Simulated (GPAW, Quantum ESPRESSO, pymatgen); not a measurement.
# PbSe (Clausthalite): is the PBE cell converged?, part 2 of 2

A determination of PbSe (Clausthalite) (doi:10.1107/S0108270187091509, 1987; from the Crystallography Open Database) has the symmetry Fm-3m by its coordinates and, in the standard setting, a = 6.1213 Å, at 298 K. Of 1 other database entry left by a screen for date, conditions and known doubts (one for each paper, copies merged, outliers from papers on other subjects dropped), 1 agrees within 0.3 % on the edges; its volume differs by +0.1 %. An edge of 6.124 Å at 300 K is reported in pmc:6486597. The calculations give a static lattice, without the thermal and zero-point expansion that the measured cell holds, so a cell somewhat smaller than measured can be the better one. Before PBE is judged against this, how far do numerical settings and the program move its result?

Plane-wave DFT relaxations.

So far. Step 5 (PBE, cutoff 408 eV): PBE, cutoff 408 eV: volume error +4.7 %, against +4.5 % for PBE; the edges move by 0.05 % at most.

### Step 6. PBE, k-mesh 10×10×10

Level of this step: DFT, PBE, plane waves, GBRV 1.5 ultrasoft potentials, scalar-relativistic, no spin, cell and ions relaxed at zero pressure, no thermal or zero-point expansion (Quantum ESPRESSO).

This run takes the base input with another k-mesh, to see whether the cell has converged in Brillouin-zone sampling.

Input file pw.in:

```
&control
  calculation = 'vc-relax'
  pseudo_dir = './'
  outdir = './tmp'
  disk_io = 'none'
  tstress = .true.
  tprnfor = .true.
  forc_conv_thr = 3.89e-04
  etot_conv_thr = 1.0e-4
  nstep = 60
/
&system
  ibrav = 0
  nat = 2
  ntyp = 2
  ecutwfc = 40
  ecutrho = 240
  occupations = 'smearing'
  smearing = 'fd'
  degauss = 0.00367
/
&electrons
  conv_thr = 1.0e-08
  mixing_beta = 0.4
  electron_maxstep = 120
/
&ions
/
&cell
  press_conv_thr = 0.15
/
ATOMIC_SPECIES
  Pb 207.200 pb_pbe_v1.uspp.F.UPF
  Se 78.971 se_pbe_v1.uspp.F.UPF
CELL_PARAMETERS angstrom
  0.00000000 3.06065000 3.06065000
  3.06065000 0.00000000 3.06065000
  3.06065000 3.06065000 0.00000000
ATOMIC_POSITIONS crystal
  Pb 0.00000000 0.00000000 0.00000000
  Se 0.50000000 0.50000000 0.50000000
K_POINTS automatic
  10 10 10 0 0 0
```

On the command line:

```sh
> OMP_NUM_THREADS=1 mpirun -n 4 pw.x -nk 4 -in pw.in > pw.x.log
```

The program printed:

```text
[banner, memory and clock lines left out]
Program PWSCF v.7.5 starts

          URL

     Message from routine setup:
     using ibrav=0 with symmetry is DISCOURAGED, use correct ibrav instead

     G-vector sticks info

     bravais-lattice index     =            0
     lattice parameter (alat)  =       8.1795  a.u.
     unit-cell volume          =     386.9614 (a.u.)^3
     number of atoms/cell      =            2
[...]
Computing stress (Cartesian axis) and pressure

     negative rho (up, down):  1.523E-02 0.000E+00
          total   stress  (Ry/bohr**3)                   (kbar)     P=       -0.04
[...]
0.00000000  -0.00000030   0.00000000            0.00       -0.04        0.00
   0.00000000   0.00000000  -0.00000030            0.00        0.00       -0.04

     Message from routine punch:
     Nothing written, as per user request (disk_io='none')

     [... timings left out ...]
[key lines of the parts left out:]
!    total energy              =    -207.84262793 Ry
the Fermi energy is     7.6989 ev
convergence has been achieved in   9 iterations
```

The job ended after 57 s (4 MPI ranks of Arm Neoverse N1, shared host; peak memory 0.34 GiB; 3.8 min of CPU time).

Conventional cell: a = 6.2132 Å (+1.50 %); volume 29.982 Å³ an atom.

PBE, k-mesh 10×10×10: volume error +4.6 %, against +4.5 % for PBE; the edges move by 0.01 % at most.

### Step 7. PBE (GPAW)

Another program, GPAW, with other potentials tests how much of the PBE result belongs to the implementation.

An ASE script drives it: GPAW 26.7.0, plane waves to 700 eV, k-mesh 8×8×8, Fermi–Dirac 0.05 eV, symmetry fixed, BFGS on atoms and cell to 0.01 eV/Å.

On the command line:

```sh
> OMP_NUM_THREADS=1 mpirun -n 4 gpaw python run.py > run.log
```

The program printed:

```text
Step     Time          Energy          fmax
BFGS:    0 --:--:--       -8.399901        0.395593
BFGS:    1 --:--:--       -8.405933        0.314675
BFGS:    2 --:--:--       -8.416694        0.014222
BFGS:    3 --:--:--       -8.416721        0.000593
converged: True
cell: [ 4.3909  4.3909  4.3909 60.     60.     60.    ]
pressure (GPa): 0.003
```

Conventional cell: a = 6.2097 Å (+1.44 %); volume 29.931 Å³ an atom.

PBE (GPAW): volume error +4.4 %, against +4.5 % for PBE; the edges move by 0.05 % at most.

### Step 8. PBE, one more line

The next run changes the settings shown in the input.

Edit pw.in of step 6 so:

```diff
@@ -9,3 +9,3 @@
   etot_conv_thr = 1.0e-4
-  nstep = 60
+  nstep = 30
 /
@@ -20,2 +20,3 @@
   degauss = 0.00367
+  encut = 520
 /
@@ -42,2 +43,2 @@
 K_POINTS automatic
-  10 10 10 0 0 0
+  8 8 8 0 0 0
```

On the command line:

```sh
> OMP_NUM_THREADS=1 mpirun -n 4 pw.x -nk 4 -in pw.in > pw.x.log
```

The program printed:

```text
[banner, memory and clock lines left out]
Program PWSCF v.7.5 starts

          URL

 %%%%%%%%%%%%%%%%%%%%%%%%%%%%%%%%%%%%%%%%%%%%%%%%%%%%%%%%%%%%%%%%%%%%%%%%%%%%%%
     Error in routine  read_namelists (1):
      bad line in namelist &system: "  encut = 520" (error could be in the previous line)
 %%%%%%%%%%%%%%%%%%%%%%%%%%%%%%%%%%%%%%%%%%%%%%%%%%%%%%%%%%%%%%%%%%%%%%%%%%%%%%

     stopping ...
MPI_ABORT was invoked on rank 3 in communicator MPI_COMM_WORLD
  Errorcode: 1

NOTE: invoking MPI_ABORT causes Open MPI to kill all MPI processes.
You may or may not see output from other processes, depending on
exactly when Open MPI kills them.

"abort". This may have caused other processes in the application to be
terminated by signals sent by prterun (as reported here).
```

Elapsed: 0.52 s, on 4 MPI ranks; peak memory 0.08 GiB.

The run ended with an error.

The program's message: “Error in routine  read_namelists (1): bad line in namelist &system: "  encut = 520" (error could be in the previous line)”

The fault put into the input: keyword of another program.

The parser knows no such key and stops before any work. The cure is to delete the line or use this program's own name for the setting.

### Step 9. Side by side

```tsv
run	Δa (%)	ΔV (%)	wall time
PBE	+1.49	+4.5	43 s
PBE, k-mesh 4×4×4	+1.49	+4.6	20 s
PBE, cutoff 735 eV	+1.50	+4.6	57 s
PBE, cutoff 408 eV	+1.54	+4.7	25 s
PBE, k-mesh 10×10×10	+1.50	+4.6	57 s
PBE (GPAW)	+1.44	+4.4	–
```

Quantum ESPRESSO times are on 4 MPI ranks of Arm Neoverse N1, shared host.

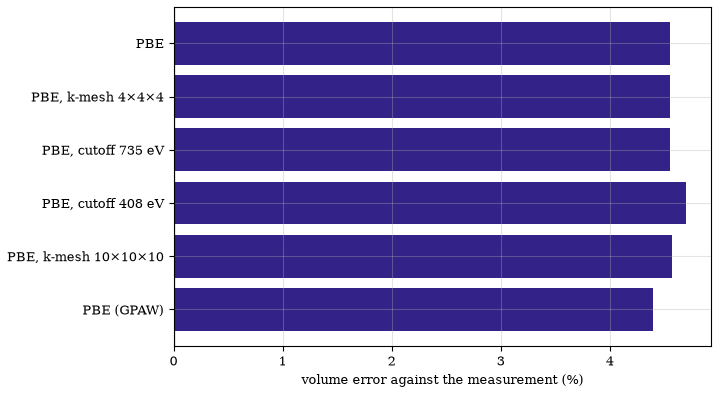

Volume error of each run; bars to the left are cells smaller than measured.

### Step 10. Summary of results

```json
{
 "measured volume": "28.671 Å³ an atom",
 "PBE, base settings": "29.975 Å³ an atom (+4.5 %)",
 "range over the runs of the table": "+4.4 to +4.7 %"
}
```

What this shows: Among the runs of the table, settings and programs move the PBE volume by 0.2 points at most (PBE (GPAW)) and single edges by 0.05 %, against a volume error of +4.5 % in the base run. A denser mesh and a higher cutoff move no edge by more than 0.01 %. Across programs and their potentials the volume differs by -0.2 points (PBE (GPAW)); their own cutoffs and meshes weren't tested, so this compares set-ups and not programs. Thermal and zero-point motion add to the measured volume, from a few tenths of a percent in stiff or open networks to a few percent in soft salts, soft metals and crystals of the lightest elements. A static lattice lacks it, so the fair target lies below the measured volume, by an amount that wasn't calculated. No run shown here has spin-orbit coupling, which can matter for elements this heavy. The series held 11 more runs that this account leaves out, of which 1 used unsound settings on purpose. Their results may lie outside the ranges given here.

[Logs are printed without paths, hosts, clocks, repeated set-up lines and the standing remarks that a program may print on its own settings, such as how far it seeks lower states.]

[Hosts, paths, dates, database ids (printed as entryN), source tags and the programs' standing remarks are cut or masked in the printed files.]

[Quantum ESPRESSO's closing line is left out.]
